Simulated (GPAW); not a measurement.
# Band structure of BaZrO₃

BaZrO₃, cubic, space group Pm3̄m (No. 221), a = 4.191 Å. The bands below were calculated in GPAW with the PBE functional (a plane-wave cutoff of 600 eV). Dots are the computed points. Zero is the top of the valence band.

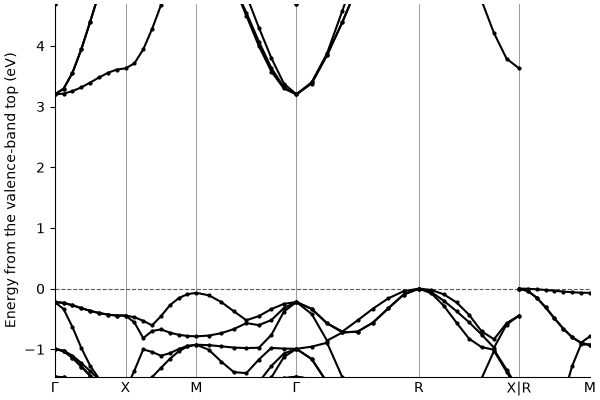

On the lines shown, the highest filled state is at R, the lowest empty one at Γ. The gap between them is 3.20 eV and indirect; the smallest vertical gap is 3.42 eV, at Γ. PBE as a rule gives too small a gap, so the measured one is probably larger. The run leaves out spin–orbit coupling, which splits some of these bands by up to a few tenths of an eV.

| point | highest filled (eV) | lowest empty (eV) | difference (eV) |
| --- | --- | --- | --- |
| Γ | −0.22 | 3.20 | 3.42 |
| X | −0.44 | 3.63 | 4.07 |
| M | −0.07 | 5.68 | 5.75 |
| R | 0.00 | 6.01 | 6.01 |

Some of these levels lie outside the frame of the plot.

Wall times in the study that this comes from, which may hold more runs than are used here (GPAW, PBE, BaZrO3, 5 atoms, cutoff 600 eV), all on 8 MPI ranks of Intel Xeon Platinum 8488C (Sapphire Rapids), shared host:

| run | k-mesh | wall time |
| --- | --- | --- |
| SCF | 6×6×6 | 9.8 s |
| bands | – | 14 s |

Each time is that of one step. Some steps read the files of earlier runs, which need not all be listed here.
